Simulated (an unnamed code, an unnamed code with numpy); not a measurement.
# BAs: band edges against volume, part 2 of 2

Wanted: the band edges of BAs over a range of volumes. The cell was relaxed beforehand at this level; its volume lies 2.0 % over that of the starting entry.

unnamed code; DFT PBE, scalar-relativistic, plane waves, PAW.

So far, gap (eV): step 5 (curvature at the band edges, V/V0 1.06) 1.26; step 8 (V/V0 1.03) 1.23; step 11 (V/V0 0.97) 1.17; step 14 (V/V0 0.94) 1.14.

## 15. Another volume, V/V0 0.9

The cell differs from the one that the last finished run ended in (a 3.331 → 3.283 Å, b 3.331 → 3.283 Å, c 3.331 → 3.283 Å).

input.yaml

```yaml
crystal:
  lattice:
    - [0.0, 2.3216585411, 2.3216585411]
    - [2.3216585411, 0.0, 2.3216585411]
    - [2.3216585411, 2.3216585411, 0.0]
  atoms:
    - { symbol: B, position: [0.0, 0.0, 0.0] }
    - { symbol: As, position: [0.75, 0.75, 0.75] }
kpoints:
  mp_grid: { grid: [10, 10, 10] }
hamiltonian:
  xc: pbe
scf:
  occupations: { method: gaussian, width: 0.02 }
output:
  forces: true
  stress: true
  eigenvalues: true
```

The run is started by

```bash
> dft run input.yaml --threads 4 --pin off --max-ram 8192MiB --backend cpu --events-out ev --progress --plain --runs-dir out
```

Elapsed: 0.48 s, on 4 threads of Arm Neoverse V2, shared host; peak memory 0.29 GiB.

The run ends at a pressure of 17.18 GPa.

## 16. Bands over the whole zone, band mesh 18×18×18, V/V0 0.9

input.yaml, the sections that differ from step 15:

```yaml
kpoints:
  mp_grid: { grid: [10, 10, 10] }
  band_path:
    path:
      - [[0.0, 0.0, 0.0], [-0.5, -0.5, 0.0], [-0.375, -0.375, 0.25]]
      - [[-0.375, 0.0, 0.375], [0.0, 0.0, 0.0], [0.0, 0.0, 0.5], [-0.5, -0.25, 0.25], [-0.5, -0.5, 0.0]]
    npoints: 8
scf:
  occupations: { method: gaussian, width: 0.01 }
  n_extra_bands: 8
output:
  eigenvalues: true
  boltztrap: { nscf_kmesh: [18, 18, 18] }
checkpoint:
  read: start.run
  write: ck
  compress: false
  write_wavefunctions: false
  write_every: 100000
# crystal, hamiltonian: as in step 15
```

It took 1.6 s on 4 threads; peak memory 0.29 GiB.

Electronic bands along the path, in eV, zero at the Fermi level of the run; v1 is the highest filled band, c1 the lowest empty one:

```csv
point,v3,v2,v1,c1,c2,c3,c4
Γ,-0.55,-0.55,-0.55,2.85,2.85,2.85,5.23
X,-9.56,-4.99,-4.99,0.78,0.82,11.69,11.69
U,-9.12,-7.07,-4.34,1.45,5.23,9.25,9.97
jump to K,-9.12,-7.07,-4.34,1.45,5.23,9.25,9.97
Γ,-0.55,-0.55,-0.55,2.85,2.85,2.85,5.23
L,-9.97,-2.52,-2.52,2.66,4.34,4.34,8.49
W,-9.00,-6.57,-6.25,4.74,5.88,6.46,7.04
X,-9.56,-4.99,-4.99,0.78,0.82,11.69,11.69
```

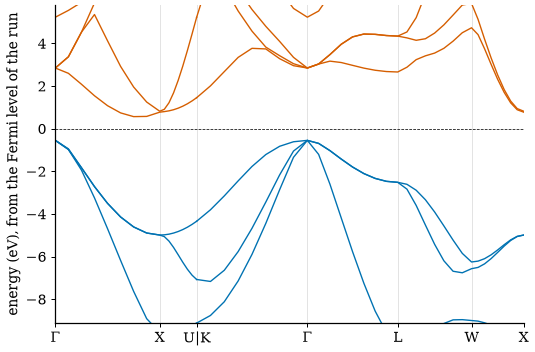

Electronic bands along the path; lines of filled and empty bands in two colours.

The path shows an indirect gap of 1.11 eV (valence top at Γ, conduction bottom between Γ and X). The least direct gap is 3.39 eV.

## 17. Effective masses, V/V0 0.9

input.yaml, the sections that differ from step 16:

```yaml
kpoints:
  mp_grid: { grid: [10, 10, 10] }
output:
  eigenvalues: true
  eigenstates:
    kpoints:
      - [0.0, 0.403144362, 0.403144362]
      - [0.0, 0.40610039, 0.40610039]
      - [0.002956027, 0.403144362, 0.40610039]
      - [0.002956027, 0.40610039, 0.403144362]
      - [0.002090227, 0.40523459, 0.407324817]
      - [-0.002090227, 0.40523459, 0.403144362]
      - [0.002090227, 0.407324817, 0.40523459]
      - [-0.002090227, 0.403144362, 0.40523459]
      [... 98 more points cut here ...]
# crystal, hamiltonian, scf, checkpoint: as in step 16
```

Elapsed: 1.1 s, on 4 threads; peak memory 0.29 GiB.

Principal masses from central differences at 0.008 and 0.03 1/Å; none where several bands meet, where no mass tensor could be fitted or where the gap at the point is too small for a parabola. Band extrema:

```csv
band,point,k1,k2,k3,valleys in the zone,degeneracy,E - E_VBM (eV),direct gap there (eV),m1 (m_e),m2 (m_e),m3 (m_e),DOS mass of one valley (m_e),conductivity mass (m_e),non-parabolicity (1/eV)
conduction,Γ-X 0.81,0,0.4031,0.4031,6,1,1.094,5.306,0.211,0.211,1.11,0.367,0.289,-
valence,Γ,0,0,0,1,3,0,3.394,-,-,-,-,-,-
```

At V/V0 = 0.9 the gap is 1.09 eV, from Γ to Γ–X at 0.81, against 1.14 eV (Γ to Γ–X at 0.80) at 0.94.

## 18. Another volume, V/V0 0.85

The cell differs from the one that the last finished run ended in (a 3.283 → 3.221 Å, b 3.283 → 3.221 Å, c 3.283 → 3.221 Å).

input.yaml

```yaml
crystal:
  lattice:
    - [0.0, 2.2778431629, 2.2778431629]
    - [2.2778431629, 0.0, 2.2778431629]
    - [2.2778431629, 2.2778431629, 0.0]
  atoms:
    - { symbol: B, position: [0.0, 0.0, 0.0] }
    - { symbol: As, position: [0.75, 0.75, 0.75] }
kpoints:
  mp_grid: { grid: [10, 10, 10] }
hamiltonian:
  xc: pbe
scf:
  occupations: { method: gaussian, width: 0.02 }
output:
  forces: true
  stress: true
  eigenvalues: true
```

Elapsed: 0.46 s, on 4 threads; peak memory 0.29 GiB; 1.4 s of CPU time.

The run ends at a pressure of 29.72 GPa.

## 19. Band mesh and path, band mesh 18×18×18, V/V0 0.85

input.yaml, the sections that differ from step 18:

```yaml
kpoints:
  mp_grid: { grid: [10, 10, 10] }
  band_path:
    path:
      - [[0.0, 0.0, 0.0], [-0.5, -0.5, 0.0], [-0.375, -0.375, 0.25]]
      - [[-0.375, 0.0, 0.375], [0.0, 0.0, 0.0], [0.0, 0.0, 0.5], [-0.5, -0.25, 0.25], [-0.5, -0.5, 0.0]]
    npoints: 8
scf:
  occupations: { method: gaussian, width: 0.01 }
  n_extra_bands: 8
output:
  eigenvalues: true
  boltztrap: { nscf_kmesh: [18, 18, 18] }
checkpoint:
  read: start.run
  write: ck
  compress: false
  write_wavefunctions: false
  write_every: 100000
# crystal, hamiltonian: as in step 18
```

Run time: 1.6 s. Hardware: 4 threads; peak memory 0.29 GiB.

## 20. Effective masses, V/V0 0.85

input.yaml, the sections that differ from step 19:

```yaml
kpoints:
  mp_grid: { grid: [10, 10, 10] }
output:
  eigenvalues: true
  eigenstates:
    kpoints:
      - [0.0, 0.406451065, 0.406451065]
      - [0.0, 0.409351305, 0.409351305]
      - [0.00290024, 0.406451065, 0.409351305]
      - [0.00290024, 0.409351305, 0.406451065]
      - [0.002050779, 0.408501845, 0.410552624]
      - [-0.002050779, 0.408501845, 0.406451065]
      - [0.002050779, 0.410552624, 0.408501845]
      - [-0.002050779, 0.406451065, 0.408501845]
      [... 98 more points cut here ...]
# crystal, hamiltonian, scf, checkpoint: as in step 19
```

Run time: 1 s. Hardware: 4 threads; peak memory 0.28 GiB.

At V/V0 = 0.85 the gap is 1.03 eV, from Γ to Γ–X at 0.81, against 1.09 eV (Γ to Γ–X at 0.81) at 0.9.

## 21. The series

This step: DFT PBE, scalar-relativistic, plane waves, PAW (unnamed code with numpy post-processing).

Series, by row:

```csv
V/V0,pressure (GPa),gap (eV),VBM,CBM,electron conductivity mass (m_e),hole conductivity mass (m_e)
1.06,-6.78,1.259,Γ,Γ-X 0.79,0.298,0.335
1.03,-3.65,1.233,Γ,Γ-X 0.79,0.297,0.313
0.97,4.26,1.174,Γ,Γ-X 0.80,0.293,0.302
0.94,9.23,1.141,Γ,Γ-X 0.80,0.291,0.298
0.9,17.18,1.094,Γ,Γ-X 0.81,0.289,0.299
0.85,29.72,1.03,Γ,Γ-X 0.81,0.287,0.3
```

Table of gap by pressure:

```csv
pressure (GPa),gap (eV)
-6.8,1.26
-3.6,1.23
4.3,1.17
9.2,1.14
17.2,1.09
29.7,1.03
```

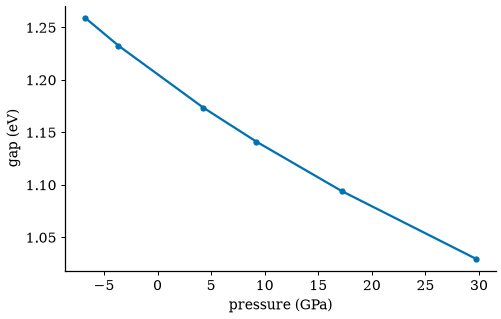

Gap against pressure.

## 22. What came out

```json
{"V/V0, first and last": "1.06 and 0.85", "pressure (GPa), first and last": "-6.78 and 29.72", "gap (eV), first and last": "1.259 and 1.030", "CBM, first and last": "Γ-X 0.79 and Γ-X 0.81", "electron conductivity mass (m_e), first and last": "0.298 and 0.287", "hole conductivity mass (m_e), first and last": "0.335 and 0.3"}
```

What this shows: A parabola through the 4 points from -6.8 to 9.2 GPa with the conduction minimum at Γ–X gives a gap of 1.20 eV and a slope of -8 meV/GPa at zero pressure. The gap narrows with pressure over the whole range. A real crystal may change phase within this range. Semilocal functionals usually give gaps that are too small, and light masses that are too light along with them. Spin–orbit coupling is left out, which can shift and split bands of the heavier elements.

Computed beside measured:

```
              quantity  measured             PBE
lattice constant a (Å)    4.7741  4.809 (+0.7 %)
```

Measured values from arxiv:1906.04101 (2019).

**Verdict.** The lattice constant a is off by +0.7 %: fair agreement. The grades are ours: good and fair within 0.7 and 1.5 % for the lattice constant a. Zero-point motion and thermal expansion (measured at up to 100 K) are not in the computed lattice constants. As a rule both would widen the computed cell, so the excess over experiment is if anything larger than shown.

[Launcher and loader lines and one remark on files are left out of these logs.]

[Logs are printed without paths, hosts, clocks, repeated set-up lines and the standing remarks that a program may print on its own settings, such as how far it seeks lower states.]

[Hosts, paths, dates, database ids (printed as entryN), source tags and the programs' standing remarks are cut or masked in the printed files.]
